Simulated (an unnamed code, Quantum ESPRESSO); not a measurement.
# Si: heat capacity C_V against temperature, fitted and tested on a withheld row

The database entry behind the starting cell differs from later determinations by our own check (about 0.1 % short), so it need not match the best structure at ambient conditions.

System: Si, 2 Si in the cell, space group Fd-3m. Cell as run: a = 3.819, b = 3.819, c = 3.819 Å, angles 60.0, 60.0, 60.0°, 2 atoms.

Method: DFT LDA, scalar-relativistic, plane waves, GBRV ultrasoft pseudopotentials (Quantum ESPRESSO 7.5). Settings shared by all rows: cutoff 40 Ry, 8×8×8 k-mesh, fixed occupations, 4×4×4 q-mesh, acoustic sum rule “simple”, DOS mesh 14×14×14. These are harmonic frequencies at zero temperature: anharmonic shifts and linewidths and thermal expansion are left out. The unnamed code's log warns that force constants on this k mesh are to be taken as unconverged, an error that the frequencies of both programs share.

Harmonic thermodynamic functions per atom, summed over the density of states scaled to three modes an atom; melting is ignored.

Results; the value marked ? is withheld:

```csv
temperature (K),heat capacity C_V (J/mol-atom/K)
0,0.00
50,2.57
100,7.68
200,15.78
300,19.88
400,21.84
500,22.87
600,23.47
700,?
800,24.10
900,24.27
1000,24.40
```

Choose a law, fit it, and give the withheld heat capacity C_V (temperature = 700 K).

**Law.** At high temperature the harmonic heat capacity approaches 3R as C_V = 3R (1 − Θ²/20T² + b/T⁴), a parabola in 1/T², with Θ the second-moment Debye temperature. Only rows above 0.85 × 3R are used. In symbols, C_V = c0 + c1 w + c2 w², w = 10⁴/T², with heat capacity C_V in J/mol-atom/K.

**Fit.** Least squares on 6 rows gives c0 = 24.9482, c1 = -55.9518 and c2 = 99.5448.

```csv
temperature (K),w,computed,fit,computed − fit
400,0.0625,21.84,21.840,0.000
500,0.04,22.87,22.869,0.001
600,0.027778,23.47,23.471,-0.001
800,0.015625,24.10,24.098,0.002
900,0.012346,24.27,24.273,-0.003
1000,0.01,24.40,24.399,0.001
```

The intercept, 24.95, stands against 3R = 24.94 J/(mol K). From the linear term, Θ = √(−20 × 10⁴ c1 / c0) = 670 K.

**Prediction.** At temperature = 700 K, w = 0.020408, so the law predicts 23.848 J/mol-atom/K. The computed value is 23.85 J/mol-atom/K, within one unit of its last digit of the prediction. The row lies between fitted rows, so this is an interpolation. The miss is of the size of the rounding of the printed values.

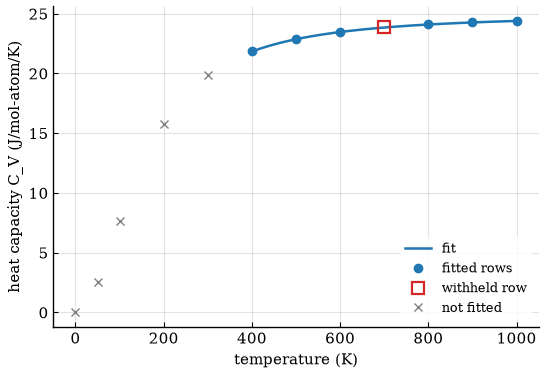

The rows, the fitted law and the withheld row.

Wall times in the study that this comes from, which may hold more runs than are used here (LDA, Si, 2 atoms, k-mesh 8×8×8, cutoff 40 Ry), on shared hosts:

| program | run | q-mesh | hardware | wall time |
| --- | --- | --- | --- | --- |
| Quantum ESPRESSO's pw.x | SCF | – | 2 MPI ranks of Intel Xeon Platinum 8375C at 2.90GHz (Ice Lake) | 3.2 s |
| Quantum ESPRESSO's ph.x | phonons by linear response | 4×4×4 | 2 MPI ranks of Intel Xeon Platinum 8375C at 2.90GHz (Ice Lake) | 8.4 min |
| Quantum ESPRESSO's matdyn.x | phonon density of states | 4×4×4 | 1 thread of Intel Xeon Platinum 8375C at 2.90GHz (Ice Lake) | 4.1 s |

Each time is that of one step. Some steps read the files of earlier runs, which need not all be listed here.

[Host names and launcher messages were left out of these logs when they were recorded.]

[Logs are printed without paths, hosts, clocks, repeated set-up lines and the standing remarks that a program may print on its own settings, such as how far it seeks lower states.]

[Hosts, paths, dates, database ids (printed as entryN), source tags and the programs' standing remarks are cut or masked in the printed files.]
